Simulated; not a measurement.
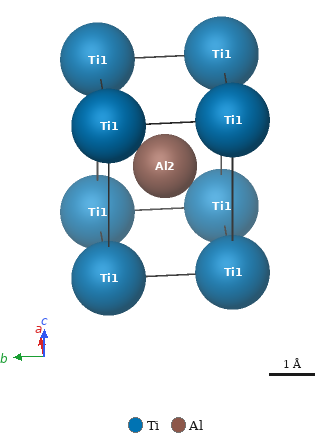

*The input geometry (spheres-only view of the cell of the calculation, seen at an oblique angle; atoms are numbered from 1 in the order of the input).*

TiAl: geometry relaxation (part 1 of 2)

The run: geometry relaxation of TiAl (P4/mmm, 2 atoms in the cell). Method and program: DFT LDA, scalar-relativistic, plane waves, PAW, no spin polarisation.

The structure derives from an entry of the Crystallography Open Database. It belongs to a series of runs on one base structure; here: relaxed at 3 GPa. Figures and captions count atoms from 1; the log counts them from 0 in places.

The program's output
```
Engine: dft, x86_64-unknown-linux-gnu
Pseudopotentials: kind: paw
Pseudopotential: Ti, paw, valence charge 12, recommended cutoff 420 eV (normal), Ti.paw
Pseudopotential: Al, paw, valence charge 3, recommended cutoff 420 eV (normal), Al.paw
Functional definition: SPW92
  exchange = slater_x
  correlation = pw_c
Crystal: 2 atoms, lattice volume = 30.662 Å³
Basis set: ecut = 420 eV, 617 PW (Γ)
Bands: 12, of which v1, the nominal top of the filled ones, is band 8 counted from 1 (7 counted from 0)
Symmetry: 16 space group operations
Space group: P4/mmm (ITA 123), of the structure as read, at distance tolerance 3.1e-5 Å
k-points: 216 of 1960
Non-local potential: Ti, projectors of the file, l = 0: 3, l = 1: 2, l = 2: 3, l = 3: 1
Non-local potential: Al, projectors of the file, l = 0: 2, l = 1: 2, l = 2: 1
PAW form: soft (Blöchl's): semilocal exchange-correlation on the pseudo side does not see the compensation charge
PAW frozen core: Ti, regenerated for the run's functional, and the local potential with it (the file was generated under x = pbe(κ = 0.804, μ = 0.2195149727645171), c = pbe(β = 0.06672455060314922))
PAW frozen core: Al, regenerated for the run's functional, and the local potential with it (the file was generated under x = pbe(κ = 0.804, μ = 0.2195149727645171), c = pbe(β = 0.06672455060314922))
PAW one-centre angular grid: Ti, 590 points (default); XC on 64 Gauss nodes
PAW one-centre angular grid: Al, 110 points (default); XC on 64 Gauss nodes
Initial density: superposition of atomic densities (neutral atoms: chi_scale 0, normalization atom), corrected by the library's trained network
Initial wavefunctions: pseudopotential atomic-orbital guess
Functional: x = slater, c = lda
SCF iter   1: F=—  HF=-2964.092640 eV  |F-HF|=—  |Δ(HF+E_count)|=         —  Δρ=5.51e-3  dr2=1.34e-2  ethr=1.77e-3  ⟨swp⟩=5.0  Hψ=12889  notcnv=0
preconditioner: auto → none  [metal: Δε(μ)=0.022 eV  Ē_g=5.475 eV  σ=0.150 eV  W_gap=0.04  n_scr=6 (ndim 8)  ℏωp=17.7 eV  f_vac=0.000  D(μ)=1.73/eV (n_scr^D=16)  sad-step TF]
SCF iter   2: F=—  HF=-2964.091487 eV  |F-HF|=—  |Δ(HF+E_count)|=   1.15e-3  Δρ=3.92e-3  dr2=8.64e-3  ethr=8.96e-5  ⟨swp⟩=1.0  Hψ=4320  notcnv=0
SCF iter   3: F=—  HF=-2964.089840 eV  |F-HF|=—  |Δ(HF+E_count)|=   1.65e-3  Δρ=3.65e-4  dr2=1.69e-5  ethr=5.76e-5  ⟨swp⟩=1.8  Hψ=2889  notcnv=0
SCF iter   4: F=—  HF=-2964.089851 eV  |F-HF|=—  |Δ(HF+E_count)|=   1.08e-5  Δρ=8.66e-5  dr2=1.21e-6  ethr=1.12e-7  ⟨swp⟩=2.0  Hψ=4262  notcnv=0
iter 5 did not close the SCF: its close was put off for the readings that it lacked (scf_convergence_deferred on its scf_iter line)
SCF iter   5: F=-2964.089851 eV  HF=-2964.089851 eV  |F-HF|=4.69e-8  |Δ(HF+E_count)|=   2.27e-7  Δρ=1.26e-5  dr2=7.21e-8  ethr=8.05e-9  ⟨swp⟩=2.8  Hψ=4274  notcnv=0
SCF iter   6: F=-2964.089851 eV  HF=-2964.089851 eV  |F-HF|=8.77e-10  |Δ(HF+E_count)|=   1.47e-8  Δρ=2.32e-6  dr2=1.65e-9  ethr=4.81e-10  ⟨swp⟩=4.8  Hψ=12826  notcnv=0
SCF 1 converged in 6 iterations: F = -2964.089851 eV  dr2 = 1.65e-9
  greatest PAW one-centre occupation: 0.999 electrons in one spin orbital (limit 2), on the Ti atom at site 0 (counted from 0), in its partial waves of l = 0
relax step   1: F+E_penalty+E_count = -2964.08985074 eV  Δ(F+E_penalty+E_count) = +0.000e0 eV  max|allowed force component| = 1.772e-32 eV/Å  Δτ_max = 0.0000 Å  P = +0.001 GPa  Ω = 30.662 Å³  (6 SCF iters, dr2 threshold 1.00e-7 eV, accepted)
Crystal: 2 atoms, lattice volume = 29.656 Å³
Basis set: ecut = 420 eV, 585 PW (Γ)
Initial density: handed on by an earlier stage of this run
Initial wavefunctions: those handed on with the density
iter 1 solved again at ethr=4.04e-6 eV; its pass at ethr=3.10e-3 eV (dr2=6.06e-4 eV) is discarded
SCF iter   1: F=—  HF=-2964.076774 eV  |F-HF|=—  |Δ(HF+E_count)|=         —  Δρ=1.20e-3  dr2=6.41e-4  ethr=4.04e-6  ⟨swp⟩=2.0  Hψ=16672  notcnv=0
preconditioner: auto → none  [metal: Δε(μ)=0.015 eV  Ē_g=5.658 eV  σ=0.150 eV  W_gap=0.02  n_scr=6 (ndim 8)  ℏωp=18.0 eV  f_vac=0.000  D(μ)=1.69/eV (n_scr^D=16)]
SCF iter   2: F=—  HF=-2964.076463 eV  |F-HF|=—  |Δ(HF+E_count)|=   3.11e-4  Δρ=4.88e-4  dr2=4.12e-5  ethr=4.04e-6  ⟨swp⟩=2.0  Hψ=3350  notcnv=0
SCF iter   3: F=—  HF=-2964.076426 eV  |F-HF|=—  |Δ(HF+E_count)|=   3.71e-5  Δρ=1.29e-4  dr2=3.55e-6  ethr=2.74e-7  ⟨swp⟩=2.3  Hψ=3182  notcnv=0
iter 4 did not close the SCF: its close was put off for the readings that it lacked (scf_convergence_deferred on its scf_iter line)
SCF iter   4: F=-2964.076424 eV  HF=-2964.076424 eV  |F-HF|=2.05e-9  |Δ(HF+E_count)|=   2.22e-6  Δρ=9.84e-6  dr2=1.86e-8  ethr=2.37e-8  ⟨swp⟩=2.0  Hψ=3360  notcnv=0
iter 5 did not close the SCF: its close was put off for the readings that it lacked (scf_convergence_deferred on its scf_iter line)
SCF iter   5: F=-2964.076424 eV  HF=-2964.076424 eV  |F-HF|=1.93e-10  |Δ(HF+E_count)|=   4.08e-9  Δρ=1.66e-6  dr2=5.78e-10  ethr=1.24e-10  ⟨swp⟩=2.5  Hψ=4191  notcnv=0
SCF iter   6: F=-2964.076424 eV  HF=-2964.076424 eV  |F-HF|=2.05e-11  |Δ(HF+E_count)|=  6.55e-11  Δρ=2.24e-7  dr2=1.79e-11  ethr=3.85e-12  ⟨swp⟩=3.5  Hψ=10680  notcnv=0
SCF 2 converged in 6 iterations: F = -2964.076424 eV  dr2 = 1.79e-11
relax step   2: F+E_penalty+E_count = -2964.07642399 eV  Δ(F+E_penalty+E_count) = +1.343e-2 eV  max|allowed force component| = 1.972e-31 eV/Å  Δτ_max = 0.0000 Å  P = +4.515 GPa  Ω = 29.656 Å³  energy of the carried Pulay correction = +3.887e-4 eV  (6 SCF iters, dr2 threshold 2.00e-7 eV, accepted)
Crystal: 2 atoms, lattice volume = 29.987 Å³
Basis set: ecut = 420 eV, 593 PW (Γ)
iter 1 solved again at ethr=4.89e-7 eV; its pass at ethr=3.10e-3 eV (dr2=7.34e-5 eV) is discarded
SCF iter   1: F=—  HF=-2964.084026 eV  |F-HF|=—  |Δ(HF+E_count)|=         —  Δρ=4.00e-4  dr2=7.37e-5  ethr=4.89e-7  ⟨swp⟩=2.0  Hψ=16529  notcnv=0
preconditioner: auto → none  [metal: Δε(μ)=0.020 eV  Ē_g=5.603 eV  σ=0.150 eV  W_gap=0.03  n_scr=6 (ndim 8)  ℏωp=17.9 eV  f_vac=0.000  D(μ)=1.71/eV (n_scr^D=16)]
SCF iter   2: F=—  HF=-2964.083991 eV  |F-HF|=—  |Δ(HF+E_count)|=   3.51e-5  Δρ=1.66e-4  dr2=4.83e-6  ethr=4.89e-7  ⟨swp⟩=2.0  Hψ=3347  notcnv=0
SCF iter   3: F=—  HF=-2964.083987 eV  |F-HF|=—  |Δ(HF+E_count)|=   4.06e-6  Δρ=4.34e-5  dr2=4.30e-7  ethr=3.22e-8  ⟨swp⟩=2.4  Hψ=3336  notcnv=0
iter 4 did not close the SCF: its close was put off for the readings that it lacked (scf_convergence_deferred on its scf_iter line)
SCF iter   4: F=-2964.083987 eV  HF=-2964.083987 eV  |F-HF|=9.82e-11  |Δ(HF+E_count)|=   2.63e-7  Δρ=3.53e-6  dr2=2.86e-9  ethr=2.87e-9  ⟨swp⟩=2.1  Hψ=3362  notcnv=0
iter 5 did not close the SCF: its close was put off for the readings that it lacked (scf_convergence_deferred on its scf_iter line)
SCF iter   5: F=-2964.083987 eV  HF=-2964.083987 eV  |F-HF|=1.50e-11  |Δ(HF+E_count)|=  3.20e-10  Δρ=4.65e-7  dr2=2.99e-11  ethr=1.91e-11  ⟨swp⟩=2.2  Hψ=3364  notcnv=0
SCF iter   6: F=-2964.083987 eV  HF=-2964.083987 eV  |F-HF|=1.36e-12  |Δ(HF+E_count)|=  1.41e-11  Δρ=3.79e-8  dr2=4.66e-13  ethr=1.00e-12  ⟨swp⟩=3.7  Hψ=9737  notcnv=0
the search or the solves at the SCF's close seem to have found levels that the self-consistency loop had missed (the run counts 1). By its estimate they hold under 1e-12 electrons; where the run keeps them, the occupations were computed again with them
SCF 3 converged in 6 iterations: F = -2964.083987 eV  dr2 = 4.66e-13
relax step   3: F+E_penalty+E_count = -2964.08398679 eV  Δ(F+E_penalty+E_count) = -7.563e-3 eV  max|allowed force component| = 1.726e-31 eV/Å  Δτ_max = 0.0000 Å  P = +2.954 GPa  Ω = 29.987 Å³  energy of the carried Pulay correction = +2.596e-4 eV  (6 SCF iters, dr2 threshold 2.00e-7 eV, accepted)
Crystal: 2 atoms, lattice volume = 29.977 Å³
iter 1 solved again at ethr=5.42e-10 eV; its pass at ethr=3.10e-3 eV (dr2=8.13e-8 eV) is discarded
SCF iter   1: F=—  HF=-2964.083808 eV  |F-HF|=—  |Δ(HF+E_count)|=         —  Δρ=1.35e-5  dr2=9.38e-8  ethr=5.42e-10  ⟨swp⟩=2.0  Hψ=16146  notcnv=0
preconditioner: auto → none  [metal: Δε(μ)=0.016 eV  Ē_g=5.605 eV  σ=0.150 eV  W_gap=0.03  n_scr=6 (ndim 8)  ℏωp=17.9 eV  f_vac=0.000  D(μ)=1.71/eV (n_scr^D=16)]
SCF iter   2: F=—  HF=-2964.083808 eV  |F-HF|=—  |Δ(HF+E_count)|=   4.06e-8  Δρ=5.01e-6  dr2=3.97e-9  ethr=5.42e-10  ⟨swp⟩=2.0  Hψ=3374  notcnv=0
iter 3 did not close the SCF: its close was put off for the readings that it lacked (scf_convergence_deferred on its scf_iter line)
SCF iter   3: F=-2964.083808 eV  HF=-2964.083808 eV  |F-HF|=3.25e-10  |Δ(HF+E_count)|=   3.14e-9  Δρ=1.55e-6  dr2=4.20e-10  ethr=2.65e-11  ⟨swp⟩=2.7  Hψ=3721  notcnv=0
iter 4 did not close the SCF: its close was put off for the readings that it lacked (scf_convergence_deferred on its scf_iter line)
SCF iter   4: F=-2964.083808 eV  HF=-2964.083808 eV  |F-HF|=9.09e-13  |Δ(HF+E_count)|=  2.70e-10  Δρ=1.22e-7  dr2=3.65e-12  ethr=2.80e-12  ⟨swp⟩=2.0  Hψ=3330  notcnv=0
iter 5 did not close the SCF: its close was put off for the readings that it lacked (scf_convergence_deferred on its scf_iter line)
SCF iter   5: F=-2964.083808 eV  HF=-2964.083808 eV  |F-HF|=9.09e-13  |Δ(HF+E_count)|=  9.09e-13  Δρ=1.38e-8  dr2=2.04e-14  ethr=1.00e-12  ⟨swp⟩=1.0  Hψ=2592  notcnv=0
iter 6 did not close the SCF: its close was put off for the readings that it lacked (scf_convergence_deferred on its scf_iter line)
SCF iter   6: F=-2964.083808 eV  HF=-2964.083808 eV  |F-HF|=9.09e-13  |Δ(HF+E_count)|=  9.09e-13  Δρ=2.33e-9  dr2=1.46e-15  ethr=1.00e-12  ⟨swp⟩=1.0  Hψ=2592  notcnv=0
SCF iter   7: F=-2964.083808 eV  HF=-2964.083808 eV  |F-HF|=4.55e-13  |Δ(HF+E_count)|=  4.55e-13  Δρ=6.07e-10  dr2=1.14e-16  ethr=1.00e-12  ⟨swp⟩=2.0  Hψ=7431  notcnv=0
SCF 4 converged in 7 iterations: F = -2964.083808 eV  dr2 = 1.14e-16
relax step   4: F+E_penalty+E_count = -2964.08380805 eV  Δ(F+E_penalty+E_count) = +1.787e-4 eV  max|allowed force component| = 1.233e-31 eV/Å  Δτ_max = 0.0000 Å  P = +2.999 GPa  Ω = 29.977 Å³  energy of the carried Pulay correction = +2.634e-4 eV  (7 SCF iters, accepted)
Initial wavefunctions: pseudopotential atomic-orbital guess (no wavefunctions were taken with the density)
iter 1 solved again at ethr=4.12e-9 eV; its pass at ethr=3.10e-3 eV (dr2=6.18e-7 eV) is discarded
SCF iter   1: F=—  HF=-2964.083581 eV  |F-HF|=—  |Δ(HF+E_count)|=         —  Δρ=2.01e-5  dr2=1.62e-8  ethr=4.12e-9  ⟨swp⟩=3.0  Hψ=20721  notcnv=0
SCF iter   2: F=—  HF=-2964.083581 eV  |F-HF|=—  |Δ(HF+E_count)|=   2.95e-8  Δρ=1.04e-5  dr2=5.44e-9  ethr=1.08e-10  ⟨swp⟩=2.0  Hψ=4227  notcnv=0
SCF iter   3: F=—  HF=-2964.083581 eV  |F-HF|=—  |Δ(HF+E_count)|=   1.24e-8  Δρ=1.07e-6  dr2=4.08e-10  ethr=3.62e-11  ⟨swp⟩=2.5  Hψ=4318  notcnv=0
SCF iter   4: F=—  HF=-2964.083581 eV  |F-HF|=—  |Δ(HF+E_count)|=  1.49e-10  Δρ=1.66e-7  dr2=9.44e-12  ethr=2.72e-12  ⟨swp⟩=2.8  Hψ=4352  notcnv=0
iter 5 did not close the SCF: its close was put off for the readings that it lacked (scf_convergence_deferred on its scf_iter line)
SCF iter   5: F=-2964.083581 eV  HF=-2964.083581 eV  |F-HF|=0.00e0  |Δ(HF+E_count)|=  4.55e-13  Δρ=4.00e-8  dr2=2.68e-13  ethr=1.00e-12  ⟨swp⟩=1.0  Hψ=2592  notcnv=0
iter 6 did not close the SCF: its close was put off for the readings that it lacked (scf_convergence_deferred on its scf_iter line)
SCF iter   6: F=-2964.083581 eV  HF=-2964.083581 eV  |F-HF|=1.36e-12  |Δ(HF+E_count)|=  9.09e-13  Δρ=3.51e-9  dr2=1.28e-15  ethr=1.00e-12  ⟨swp⟩=1.0  Hψ=2592  notcnv=0
iter 7 did not close the SCF: its close was put off for the readings that it lacked (scf_convergence_deferred on its scf_iter line)
SCF iter   7: F=-2964.083581 eV  HF=-2964.083581 eV  |F-HF|=0.00e0  |Δ(HF+E_count)|=  9.09e-13  Δρ=3.36e-10  dr2=7.15e-17  ethr=1.00e-12  ⟨swp⟩=1.0  Hψ=2592  notcnv=0
iter 8 did not close the SCF: its close was put off for the readings that it lacked (scf_convergence_deferred on its scf_iter line)
SCF iter   8: F=-2964.083581 eV  HF=-2964.083581 eV  |F-HF|=4.55e-13  |Δ(HF+E_count)|=  4.55e-13  Δρ=1.26e-10  dr2=7.81e-18  ethr=1.00e-12  ⟨swp⟩=1.0  Hψ=2592  notcnv=0
SCF iter   9: F=-2964.083581 eV  HF=-2964.083581 eV  |F-HF|=4.55e-13  |Δ(HF+E_count)|=  4.55e-13  Δρ=1.79e-11  dr2=9.70e-20  ethr=1.00e-12  ⟨swp⟩=1.0  Hψ=6048  notcnv=0
SCF 5 converged in 9 iterations: F = -2964.083581 eV  dr2 = 9.70e-20
relax step   5: F+E_penalty+E_count = -2964.08358061 eV  Δ(F+E_penalty+E_count) = +2.274e-4 eV  max|allowed force component| = 2.712e-31 eV/Å  Δτ_max = 0.0000 Å  P = +2.981 GPa  Ω = 29.977 Å³  stress off target by 2.19e-2 GPa  SCF on the basis re-selected at this cell (its energy is not comparable with the rows above)  (9 SCF iters)
basis re-selected at this cell: Δ(F+E_penalty+E_count) = +2.274e-4 eV, ΔP = -0.018 GPa vs the last step (what re-selecting the basis moved, of the pressure what is left beyond the Pulay correction that the steps carried, after the strain that the cell walked since its last selection, with what the two solves' SCF thresholds leave and, on support functions, any second-order correction that the steps lacked; it is no measure of the basis error at this ecutwfc). This SCF's stress stands 2.19e-2 GPa from its target on what of the cell is left free (relax.cell.stress_tol is 2.00e-2 GPa) and its largest allowed force component is 2.71e-31 eV/Å (relax.f_tol is 1.00e-3 eV/Å): not within both, so this SCF does not close the relaxation
Crystal: 2 atoms, lattice volume = 29.973 Å³
iter 1 solved again at ethr=1.52e-10 eV; its pass at ethr=3.10e-3 eV (dr2=2.28e-8 eV) is discarded
SCF iter   1: F=—  HF=-2964.083508 eV  |F-HF|=—  |Δ(HF+E_count)|=         —  Δρ=7.86e-6  dr2=2.98e-8  ethr=1.52e-10  ⟨swp⟩=2.1  Hψ=16122  notcnv=0
preconditioner: auto → none  [metal: Δε(μ)=0.016 eV  Ē_g=5.606 eV  σ=0.150 eV  W_gap=0.03  n_scr=6 (ndim 8)  ℏωp=17.9 eV  f_vac=0.000  D(μ)=1.71/eV (n_scr^D=16)]
SCF iter   2: F=—  HF=-2964.083508 eV  |F-HF|=—  |Δ(HF+E_count)|=   1.10e-8  Δρ=2.77e-6  dr2=9.93e-10  ethr=1.52e-10  ⟨swp⟩=2.0  Hψ=3374  notcnv=0
iter 3 did not close the SCF: its close was put off for the readings that it lacked (scf_convergence_deferred on its scf_iter line)
SCF iter   3: F=-2964.083508 eV  HF=-2964.083508 eV  |F-HF|=5.18e-11  |Δ(HF+E_count)|=  4.29e-10  Δρ=1.00e-6  dr2=1.30e-10  ethr=6.62e-12  ⟨swp⟩=2.4  Hψ=4090  notcnv=0
iter 4 did not close the SCF: its close was put off for the readings that it lacked (scf_convergence_deferred on its scf_iter line)
SCF iter   4: F=-2964.083508 eV  HF=-2964.083508 eV  |F-HF|=9.09e-13  |Δ(HF+E_count)|=  3.27e-11  Δρ=7.80e-8  dr2=1.37e-12  ethr=1.00e-12  ⟨swp⟩=2.1  Hψ=3207  notcnv=0
iter 5 did not close the SCF: its close was put off for the readings that it lacked (scf_convergence_deferred on its scf_iter line)
SCF iter   5: F=-2964.083508 eV  HF=-2964.083508 eV  |F-HF|=9.09e-13  |Δ(HF+E_count)|=    0.00e0  Δρ=7.88e-9  dr2=7.30e-15  ethr=1.00e-12  ⟨swp⟩=1.0  Hψ=2592  notcnv=0
iter 6 did not close the SCF: its close was put off for the readings that it lacked (scf_convergence_deferred on its scf_iter line)
SCF iter   6: F=-2964.083508 eV  HF=-2964.083508 eV  |F-HF|=4.55e-13  |Δ(HF+E_count)|=  4.55e-13  Δρ=1.19e-9  dr2=2.92e-16  ethr=1.00e-12  ⟨swp⟩=1.0  Hψ=2592  notcnv=0
SCF iter   7: F=-2964.083508 eV  HF=-2964.083508 eV  |F-HF|=9.09e-13  |Δ(HF+E_count)|=  4.55e-13  Δρ=2.36e-10  dr2=1.90e-17  ethr=1.00e-12  ⟨swp⟩=1.6  Hψ=6192  notcnv=0
SCF 6 converged in 7 iterations: F = -2964.083508 eV  dr2 = 1.90e-17
relax step   6: F+E_penalty+E_count = -2964.08350800 eV  Δ(F+E_penalty+E_count) = +7.261e-5 eV  max|allowed force component| = 0.000e0 eV/Å  Δτ_max = 0.0000 Å  P = +3.000 GPa  Ω = 29.973 Å³  energy of the carried Pulay correction = +1.541e-6 eV  (7 SCF iters, accepted)
iter 1 solved again at ethr=3.26e-9 eV; its pass at ethr=3.10e-3 eV (dr2=4.89e-7 eV) is discarded
SCF iter   1: F=—  HF=-2964.083507 eV  |F-HF|=—  |Δ(HF+E_count)|=         —  Δρ=2.19e-7  dr2=2.98e-12  ethr=3.26e-9  ⟨swp⟩=3.1  Hψ=20917  notcnv=0
eigensolver tolerance schedule: the retry pair's looser diagonalisation over-reported the residual by 164323.51 of it (diagonalisation noise at 0.21 of the residual, at the tolerance the schedule requests for it); recorded, not acted on — ethr = c·dr2/N_el stays at c = 1.0e-1
iter 2 did not close the SCF: its close was put off for the readings that it lacked (scf_convergence_deferred on its scf_iter line)
SCF iter   2: F=-2964.083507 eV  HF=-2964.083507 eV  |F-HF|=1.36e-12  |Δ(HF+E_count)|=  2.15e-10  Δρ=1.06e-7  dr2=7.84e-13  ethr=1.00e-12  ⟨swp⟩=2.1  Hψ=3998  notcnv=0
iter 3 did not close the SCF: its close was put off for the readings that it lacked (scf_convergence_deferred on its scf_iter line)
SCF iter   3: F=-2964.083507 eV  HF=-2964.083507 eV  |F-HF|=9.09e-13  |Δ(HF+E_count)|=  9.09e-13  Δρ=4.25e-8  dr2=6.99e-14  ethr=1.00e-12  ⟨swp⟩=1.0  Hψ=2592  notcnv=0
iter 4 did not close the SCF: its close was put off for the readings that it lacked (scf_convergence_deferred on its scf_iter line)
SCF iter   4: F=-2964.083507 eV  HF=-2964.083507 eV  |F-HF|=0.00e0  |Δ(HF+E_count)|=  9.09e-13  Δρ=3.59e-9  dr2=2.39e-15  ethr=1.00e-12  ⟨swp⟩=1.0  Hψ=2592  notcnv=0
iter 5 did not close the SCF: its close was put off for the readings that it lacked (scf_convergence_deferred on its scf_iter line)
SCF iter   5: F=-2964.083507 eV  HF=-2964.083507 eV  |F-HF|=9.09e-13  |Δ(HF+E_count)|=  9.09e-13  Δρ=1.38e-9  dr2=7.77e-16  ethr=1.00e-12  ⟨swp⟩=1.0  Hψ=2592  notcnv=0
SCF iter   6: F=-2964.083507 eV  HF=-2964.083507 eV  |F-HF|=1.82e-12  |Δ(HF+E_count)|=  1.82e-12  Δρ=3.56e-10  dr2=3.79e-17  ethr=1.00e-12  ⟨swp⟩=1.2  Hψ=6109  notcnv=0
SCF 7 converged in 6 iterations: F = -2964.083507 eV  dr2 = 3.79e-17
relax step   7: F+E_penalty+E_count = -2964.08350670 eV  Δ(F+E_penalty+E_count) = +1.299e-6 eV  max|allowed force component| = 2.465e-32 eV/Å  Δτ_max = 0.0000 Å  P = +3.000 GPa  Ω = 29.973 Å³  stress off target by 4.99e-4 GPa  SCF on the basis re-selected at this cell (its energy is not comparable with the rows above)  (6 SCF iters)
```

Time and hardware: the LDA cell relaxation behind this (2 atoms in its input) took 37 s (wall time) on one thread of Intel Xeon Platinum 8259CL (Skylake/Cascade Lake), with a peak memory of 0.44 GiB. Launch command: `dft run input.yaml --threads 1 --pin off --max-ram 3072MiB --backend cpu --events-out ev --progress --plain --runs-dir out`. The host was shared, so the time is rough. The program was a development build.
